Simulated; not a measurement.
**Single-point calculation, with input and output: Ti15GeO32 (charge +1) (part 1 of 3)**

Ti15GeO32 (defect cell, 48 atoms in the cell, total charge +1), computed with DFT PBE, scalar-relativistic, plane waves, PAW, spin-polarised.

The structure derives from a Materials Project entry.

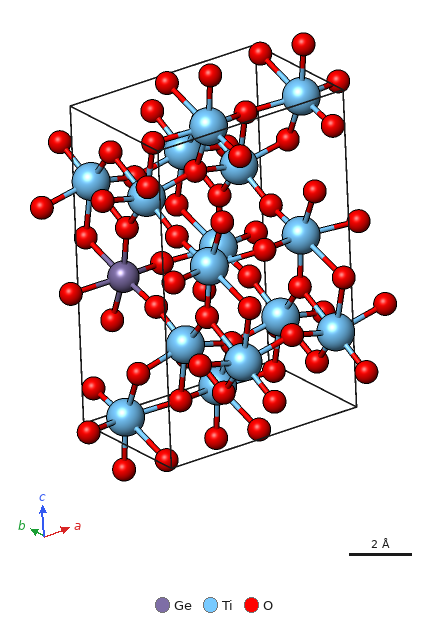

*The structure as given in the input (ball-and-stick view of the cell of the calculation, seen slightly off an axis; bonded neighbours outside the cell are drawn too). An atom can appear more than once, as a periodic image.*

Input
```yaml
crystal:
  lattice:
    - [0.0, -7.533873, 0.0]
    - [-4.225251, -1.883468, -6.328967]
    - [8.081903, -1.883468, -6.328967]
  atoms:
    - { symbol: Ge, position: [0.1755614195, 0.8480762949, 0.449827876], spin: 0.2 }
    - { symbol: Ti, position: [0.6798716812, 0.8300648306, 0.4478744061] }
    - { symbol: Ti, position: [0.4285618703, 0.3347223808, 0.9473655467] }
    - { symbol: Ti, position: [0.9300643984, 0.3366279986, 0.9451174902] }
    - { symbol: Ti, position: [0.1776917282, 0.5456884469, 0.7420774933] }
    - { symbol: Ti, position: [0.4277181898, 0.0478914185, 0.2452231687] }
    - { symbol: Ti, position: [0.6762830206, 0.5433265802, 0.746399619] }
    - { symbol: Ti, position: [0.9256803676, 0.0428605204, 0.2449437709] }
    - { symbol: Ti, position: [0.0704284713, 0.6629400649, 0.0535716693] }
    - { symbol: Ti, position: [0.5697081828, 0.6654401001, 0.0549365671] }
    - { symbol: Ti, position: [0.3227907918, 0.1639129142, 0.5515561297] }
    - { symbol: Ti, position: [0.818533581, 0.1636277786, 0.5533663765] }
    - { symbol: Ti, position: [0.073502623, 0.954535379, 0.7545699194] }
    - { symbol: Ti, position: [0.317404404, 0.4691594802, 0.2618199445] }
    - { symbol: Ti, position: [0.5723148036, 0.9547191819, 0.7553141591] }
    - { symbol: Ti, position: [0.8232428817, 0.452856989, 0.2532665164] }
    - { symbol: O, position: [0.0936280022, 0.7567983677, 0.8708241571] }
    - { symbol: O, position: [0.3425347543, 0.2591748093, 0.3738363976] }
    - { symbol: O, position: [0.5916169421, 0.7572868595, 0.873665849] }
    - { symbol: O, position: [0.8418307638, 0.2557095475, 0.3730436796] }
    - { symbol: O, position: [0.1766384532, 0.0023786456, 0.2902874507], spin: 0.2 }
    - { symbol: O, position: [0.675940357, 0.0062243069, 0.2887192049] }
    - { symbol: O, position: [0.4264357707, 0.50749896, 0.7832543219] }
    - { symbol: O, position: [0.9266529275, 0.5086705797, 0.784912823] }
    - { symbol: O, position: [-0.0013571267, 0.8655702683, 0.1295353657] }
    - { symbol: O, position: [0.5028954387, 0.8660848138, 0.1318251506] }
    - { symbol: O, position: [0.2475212458, 0.3636675821, 0.6309471971] }
    - { symbol: O, position: [0.7549132407, 0.3630716132, 0.6314797979] }
    - { symbol: O, position: [0.1574514482, 0.7442226357, 0.6222836909], spin: 0.2 }
    - { symbol: O, position: [0.4060559896, 0.2410512969, 0.1258984332] }
    - { symbol: O, position: [0.6571582058, 0.7419967335, 0.6277148187] }
    - { symbol: O, position: [0.9094940773, 0.2404775267, 0.1263004794] }
    - { symbol: O, position: [0.0901636526, 0.0812167019, 0.5568078603] }
    - { symbol: O, position: [0.3349878863, 0.593968515, 0.0653201112] }
    - { symbol: O, position: [0.5863830765, 0.0912289041, 0.5624600984] }
    - { symbol: O, position: [0.8370263198, 0.58963403, 0.0615427949] }
    - { symbol: O, position: [0.2484080159, 0.6406401391, 0.3701370988], spin: 0.2 }
    - { symbol: O, position: [0.7480385987, 0.6318168726, 0.3703435066] }
    - { symbol: O, position: [0.4979879247, 0.1353411581, 0.8684710415] }
    - { symbol: O, position: [0.9993132029, 0.1365146954, 0.8669079878] }
    - { symbol: O, position: [0.1635578676, 0.4099956373, 0.9363390578] }
    - { symbol: O, position: [0.4104351266, 0.9065392776, 0.4392517501], spin: 0.2 }
    - { symbol: O, position: [0.6629168613, 0.4086904784, 0.9360840875] }
    - { symbol: O, position: [0.9171022786, 0.9041512371, 0.437606891], spin: 0.2 }
    - { symbol: O, position: [0.0711321632, 0.4940740219, 0.214283044] }
    - { symbol: O, position: [0.5749917681, 0.4922823301, 0.2140042438] }
    - { symbol: O, position: [0.3229461158, 0.9925623243, 0.7146104194] }
    - { symbol: O, position: [0.8229260664, 0.9930605704, 0.714701616] }
magnetization:
  spin_polarized: true
total_charge: 1
basis:
  ecutwfc: 420
  fft_grid_basis: typed
kpoints:
  mp_grid: { grid: [2, 2, 1] }
hamiltonian:
  xc: pbe
  pseudopotentials: { kind: paw }
scf:
  occupations: { method: gaussian, width: 0.05 }
output:
  forces: true
  stress: false
  eigenvalues: true
  bader: true
  write_density: true
  volumetric_format: npy
  populations: true
```

Run on 4 threads of Arm Neoverse V1, 24 GiB of memory available, shared host.

Command:
```bash
dft run input.yaml --threads 4 --pin off --max-ram 10240MiB --backend cpu --events-out ev --progress --plain --runs-dir out
```

What the program printed
```
Engine: dft, aarch64-unknown-linux-gnu
Pseudopotentials: kind: paw
Pseudopotential: Ge, paw, valence charge 14, recommended cutoff 420 eV (normal), Ge.paw
Pseudopotential: Ti, paw, valence charge 12, recommended cutoff 420 eV (normal), Ti.paw
Pseudopotential: O, paw, valence charge 6, recommended cutoff 420 eV (normal), O.paw
Functional definition: PBE
  parameter kappa = 0.804
  parameter beta = 0.06672455060314922
  exchange = pbe_x(kappa = kappa, mu = beta*pi^2/3)
  correlation = pbe_c(beta = beta)
Crystal: 48 atoms, lattice volume = 586.825 Å³
Basis set: ecut = 420 eV, 11453 PW (Γ), exchange–correlation on 108×108×144 points (8 copies of the dense FFT grid, shifted against one another)
Bands: 242, of which v1, the nominal top of the filled ones, is band 193 counted from 1 (192 counted from 0)
Symmetry: 1 space group operations
Space group: P1 (ITA 1), of the structure as read, at distance tolerance 8.4e-5 Å
Magnetic group: BNS 1.1 (UNI 1), of the structure as read, at distance tolerance 8.4e-5 Å
k-points: 4
Non-local potential: Ge, projectors of the file, l = 0: 2, l = 1: 2, l = 2: 3, l = 3: 1
Non-local potential: Ti, projectors of the file, l = 0: 3, l = 1: 2, l = 2: 3, l = 3: 1
Non-local potential: O, projectors of the file, l = 0: 2, l = 1: 2, l = 2: 1
PAW form: soft (Blöchl's): semilocal exchange-correlation on the pseudo side does not see the compensation charge
PAW one-centre angular grid: Ge, 590 points (default); XC on 64 Gauss nodes
PAW one-centre angular grid: Ti, 590 points (default); XC on 64 Gauss nodes
PAW one-centre angular grid: O, 110 points (default); XC on 64 Gauss nodes
Initial density: superposition of atomic densities (chi_scale 0.1, normalization cell, long waves kept (reshape's long-wave potential 0.16 eV rms))
Starting moments: Σ|m| = 1.2 μB on 6 of 48 sites
Initial wavefunctions: pseudopotential atomic-orbital guess
Functional: x = pbe(κ = 0.804, μ = 0.2195149727645171), c = pbe(β = 0.06672455060314922)
SCF iter   1: F=—  HF=-60018.212391 eV  |F-HF|=—  |Δ(HF+E_count)|=         —  Δρ=3.53e-2 (↑3.48e-2 ↓3.53e-2)  dr2=4.74e1  dr2_m=1.01e-1  M=1.000 μB ∫|m|=1.180 μB  β_m=0.30  ethr=3.10e-3  ⟨swp⟩=5.0  Hψ=7257  notcnv=0  defer=9
Mixer restart at iter 1: flushing history
preconditioner: auto → Kerker (q_TF=auto, 2.543 Å⁻¹)  [metal: Δε(μ)=0.014 eV  Ē_g=10.191 eV  σ=0.050 eV  W_gap=0.15  n_scr=158 (ndim 8)  ℏωp=25.0 eV  f_vac=0.046  D(μ)=12.08/eV (n_scr^D=70)]
spin=Collinear: Kerker preconditioning applied to the charge; magnetization (m = ρ↑ − ρ↓) channel mixes plain (no charge-response kernel on spin).
SCF iter   2: F=—  HF=-60013.341049 eV  |F-HF|=—  |Δ(HF+E_count)|=    4.87e0  Δρ=2.35e-2 (↑2.27e-2 ↓2.35e-2)  dr2=2.26e1  dr2_m=1.04e-1  M=1.000 μB ∫|m|=1.155 μB  β_m=0.51  ethr=3.10e-3  ⟨swp⟩=3.0  Hψ=3294  notcnv=0  defer=322
SCF iter   3: F=—  HF=-60016.299943 eV  |F-HF|=—  |Δ(HF+E_count)|=    2.96e0  Δρ=1.16e-2 (↑1.06e-2 ↓1.16e-2)  dr2=5.43e0  dr2_m=3.58e-2  M=1.000 μB ∫|m|=1.183 μB  β_m=0.62  ethr=3.10e-3  ⟨swp⟩=2.0  Hψ=3058  notcnv=0  defer=326
SCF iter   4: F=—  HF=-60017.040131 eV  |F-HF|=—  |Δ(HF+E_count)|=   7.40e-1  Δρ=1.29e-2 (↑8.02e-3 ↓1.29e-2)  dr2=2.90e0  dr2_m=1.74e-1  M=0.250 μB ∫|m|=0.555 μB  β_m=0.65  ethr=1.41e-3  ⟨swp⟩=2.0  Hψ=3194  notcnv=0  defer=328
SCF iter   5: F=—  HF=-60017.070498 eV  |F-HF|=—  |Δ(HF+E_count)|=   3.04e-2  Δρ=7.75e-3 (↑5.95e-3 ↓7.75e-3)  dr2=1.66e0  dr2_m=3.18e-2  M=0.846 μB ∫|m|=1.003 μB  β_m=0.65  ethr=7.54e-4  ⟨swp⟩=2.0  Hψ=2777  notcnv=0  defer=328
SCF iter   6: F=—  HF=-60017.033406 eV  |F-HF|=—  |Δ(HF+E_count)|=   3.71e-2  Δρ=5.40e-3 (↑3.65e-3 ↓5.40e-3)  dr2=8.66e-1  dr2_m=1.73e-2  M=0.410 μB ∫|m|=0.599 μB  β_m=0.61  ethr=4.31e-4  ⟨swp⟩=2.0  Hψ=2434  notcnv=0  defer=333
SCF iter   7: F=—  HF=-60017.010830 eV  |F-HF|=—  |Δ(HF+E_count)|=   2.26e-2  Δρ=3.05e-3 (↑2.28e-3 ↓3.05e-3)  dr2=3.63e-1  dr2_m=3.42e-3  M=0.625 μB ∫|m|=0.774 μB  β_m=0.59  ethr=2.25e-4  ⟨swp⟩=2.0  Hψ=2540  notcnv=0  defer=337
SCF iter   8: F=—  HF=-60017.005031 eV  |F-HF|=—  |Δ(HF+E_count)|=   5.80e-3  Δρ=2.09e-3 (↑1.39e-3 ↓2.09e-3)  dr2=1.20e-1  dr2_m=4.93e-3  M=0.742 μB ∫|m|=0.894 μB  β_m=0.71  ethr=9.42e-5  ⟨swp⟩=2.1  Hψ=2470  notcnv=0  defer=338
SCF iter   9: F=—  HF=-60017.028977 eV  |F-HF|=—  |Δ(HF+E_count)|=   2.39e-2  Δρ=1.88e-3 (↑1.43e-3 ↓1.88e-3)  dr2=8.25e-2  dr2_m=3.26e-3  M=0.866 μB ∫|m|=1.045 μB  β_m=0.69  ethr=3.12e-5  ⟨swp⟩=2.0  Hψ=2750  notcnv=0  defer=338
SCF iter  10: F=—  HF=-60017.034753 eV  |F-HF|=—  |Δ(HF+E_count)|=   5.78e-3  Δρ=9.68e-4 (↑7.64e-4 ↓9.68e-4)  dr2=2.99e-2  dr2_m=4.39e-4  M=0.899 μB ∫|m|=1.112 μB  β_m=0.66  ethr=2.14e-5  ⟨swp⟩=2.0  Hψ=2780  notcnv=0  defer=338
SCF iter  11: F=—  HF=-60017.038574 eV  |F-HF|=—  |Δ(HF+E_count)|=   3.82e-3  Δρ=6.72e-4 (↑3.78e-4 ↓6.72e-4)  dr2=6.46e-3  dr2_m=4.61e-4  M=0.929 μB ∫|m|=1.169 μB  β_m=0.72  ethr=7.77e-6  ⟨swp⟩=2.0  Hψ=2691  notcnv=0  defer=338
SCF iter  12: F=—  HF=-60017.040902 eV  |F-HF|=—  |Δ(HF+E_count)|=   2.33e-3  Δρ=6.69e-4 (↑2.63e-4 ↓6.69e-4)  dr2=4.90e-3  dr2_m=5.17e-4  M=0.929 μB ∫|m|=1.179 μB  β_m=0.82  ethr=1.68e-6  ⟨swp⟩=2.0  Hψ=2715  notcnv=0  defer=338
SCF iter  13: F=—  HF=-60017.042045 eV  |F-HF|=—  |Δ(HF+E_count)|=   1.14e-3  Δρ=3.71e-4 (↑2.72e-4 ↓3.71e-4)  dr2=2.96e-3  dr2_m=8.62e-5  M=0.941 μB ∫|m|=1.196 μB  β_m=0.75  ethr=1.27e-6  ⟨swp⟩=2.1  Hψ=2903  notcnv=0  defer=336
SCF iter  14: F=—  HF=-60017.042215 eV  |F-HF|=—  |Δ(HF+E_count)|=   1.70e-4  Δρ=2.13e-4 (↑1.37e-4 ↓2.13e-4)  dr2=7.89e-4  dr2_m=3.61e-5  M=0.943 μB ∫|m|=1.202 μB  β_m=0.73  ethr=7.70e-7  ⟨swp⟩=2.0  Hψ=2707  notcnv=0  defer=336
SCF iter  15: F=—  HF=-60017.042322 eV  |F-HF|=—  |Δ(HF+E_count)|=   1.07e-4  Δρ=1.19e-4 (↑8.51e-5 ↓1.19e-4)  dr2=3.33e-4  dr2_m=1.25e-5  M=0.944 μB ∫|m|=1.205 μB  β_m=0.74  ethr=2.05e-7  ⟨swp⟩=2.0  Hψ=2759  notcnv=0  defer=336
SCF iter  16: F=—  HF=-60017.042358 eV  |F-HF|=—  |Δ(HF+E_count)|=   3.59e-5  Δρ=9.61e-5 (↑5.50e-5 ↓9.61e-5)  dr2=1.48e-4  dr2_m=1.06e-5  M=0.945 μB ∫|m|=1.206 μB  β_m=0.80  ethr=8.66e-8  ⟨swp⟩=2.0  Hψ=2739  notcnv=0  defer=336
SCF iter  17: F=—  HF=-60017.042403 eV  |F-HF|=—  |Δ(HF+E_count)|=   4.48e-5  Δρ=1.28e-4 (↑4.79e-5 ↓1.28e-4)  dr2=2.18e-4  dr2_m=1.45e-5  M=0.945 μB ∫|m|=1.207 μB  β_m=0.66  ethr=3.85e-8  ⟨swp⟩=2.0  Hψ=2897  notcnv=0  defer=336
SCF iter  18: F=—  HF=-60017.042391 eV  |F-HF|=—  |Δ(HF+E_count)|=   1.12e-5  Δρ=3.13e-5 (↑2.71e-5 ↓3.13e-5)  dr2=2.75e-5  dr2_m=8.76e-7  M=0.945 μB ∫|m|=1.207 μB  β_m=0.66  ethr=3.85e-8  ⟨swp⟩=2.0  Hψ=2734  notcnv=0  defer=336
SCF iter  19: F=—  HF=-60017.042460 eV  |F-HF|=—  |Δ(HF+E_count)|=   6.82e-5  Δρ=3.20e-5 (↑1.58e-5 ↓3.20e-5)  dr2=1.25e-5  dr2_m=1.02e-6  M=0.944 μB ∫|m|=1.206 μB  β_m=0.65  ethr=7.13e-9  ⟨swp⟩=2.0  Hψ=2695  notcnv=0  defer=336
SCF iter  20: F=—  HF=-60017.042460 eV  |F-HF|=—  |Δ(HF+E_count)|=   6.81e-7  Δρ=2.00e-5 (↑1.25e-5 ↓2.00e-5)  dr2=1.04e-5  dr2_m=3.71e-7  M=0.944 μB ∫|m|=1.206 μB  β_m=0.61  ethr=3.25e-9  ⟨swp⟩=2.0  Hψ=2767  notcnv=0  defer=336
SCF iter  21: F=—  HF=-60017.042461 eV  |F-HF|=—  |Δ(HF+E_count)|=   4.45e-7  Δρ=1.03e-5 (↑8.37e-6 ↓1.03e-5)  dr2=3.71e-6  dr2_m=9.44e-8  M=0.944 μB ∫|m|=1.205 μB  β_m=0.60  ethr=2.71e-9  ⟨swp⟩=2.1  Hψ=2567  notcnv=0  defer=336
SCF iter  22: F=—  HF=-60017.042461 eV  |F-HF|=—  |Δ(HF+E_count)|=   1.71e-7  Δρ=4.86e-6 (↑3.87e-6 ↓4.86e-6)  dr2=1.32e-6  dr2_m=1.77e-8  M=0.944 μB ∫|m|=1.205 μB  β_m=0.70  ethr=9.64e-10  ⟨swp⟩=2.1  Hψ=2542  notcnv=0  defer=336
SCF iter  23: F=—  HF=-60017.042461 eV  |F-HF|=—  |Δ(HF+E_count)|=   1.66e-7  Δρ=6.65e-6 (↑3.43e-6 ↓6.65e-6)  dr2=9.86e-7  dr2_m=4.00e-8  M=0.944 μB ∫|m|=1.205 μB  β_m=0.68  ethr=3.44e-10  ⟨swp⟩=2.0  Hψ=2664  notcnv=0  defer=336
SCF iter  24: F=—  HF=-60017.042461 eV  |F-HF|=—  |Δ(HF+E_count)|=   4.47e-8  Δρ=3.24e-6 (↑2.23e-6 ↓3.24e-6)  dr2=4.48e-7  dr2_m=6.95e-9  M=0.944 μB ∫|m|=1.204 μB  β_m=0.69  ethr=2.56e-10  ⟨swp⟩=2.0  Hψ=2481  notcnv=0  defer=336
SCF iter  25: F=—  HF=-60017.042461 eV  |F-HF|=—  |Δ(HF+E_count)|=   1.10e-9  Δρ=2.11e-6 (↑1.49e-6 ↓2.11e-6)  dr2=1.72e-7  dr2_m=3.38e-9  M=0.944 μB ∫|m|=1.204 μB  β_m=0.70  ethr=1.16e-10  ⟨swp⟩=2.1  Hψ=2557  notcnv=0  defer=336
SCF iter  26: F=—  HF=-60017.042461 eV  |F-HF|=—  |Δ(HF+E_count)|=   6.79e-9  Δρ=3.73e-6 (↑1.02e-6 ↓3.73e-6)  dr2=1.59e-7  dr2_m=1.64e-8  M=0.944 μB ∫|m|=1.204 μB  β_m=0.77  ethr=4.47e-11  ⟨swp⟩=2.0  Hψ=2499  notcnv=0  defer=336
SCF iter  27: F=—  HF=-60017.042461 eV  |F-HF|=—  |Δ(HF+E_count)|=   1.06e-9  Δρ=1.34e-6 (↑1.01e-6 ↓1.34e-6)  dr2=4.75e-8  dr2_m=1.15e-9  M=0.944 μB ∫|m|=1.204 μB  β_m=0.73  ethr=4.12e-11  ⟨swp⟩=1.6  Hψ=2384  notcnv=0  defer=336
SCF iter  28: F=—  HF=-60017.042461 eV  |F-HF|=—  |Δ(HF+E_count)|=   1.58e-9  Δρ=1.50e-6 (↑7.08e-7 ↓1.50e-6)  dr2=4.49e-8  dr2_m=1.80e-9  M=0.944 μB ∫|m|=1.204 μB  β_m=0.66  ethr=1.23e-11  ⟨swp⟩=8.6  Hψ=7977  notcnv=0
SCF iter  29: F=-60017.042461 eV  HF=-60017.042461 eV  |F-HF|=4.89e-9  |Δ(HF+E_count)|=   1.86e-9  Δρ=6.07e-7 (↑4.06e-7 ↓6.07e-7)  dr2=7.97e-9  dr2_m=2.00e-10  M=0.944 μB ∫|m|=1.205 μB  ethr=1.17e-11  ⟨swp⟩=2.0  Hψ=3502  notcnv=0
SCF 1 converged in 29 iterations: F = -60017.042461 eV  dr2 = 7.97e-9
  greatest PAW one-centre occupation: 0.999 electrons in one spin orbital (limit 2), on the Ge atom at site 0 (counted from 0), in its partial waves of l = 2
```

Time and hardware: the run behind this (48 atoms in its input) needed 3.8 min of wall time on 4 threads of Arm Neoverse V1. The machine was shared with other jobs. The program was a development build.
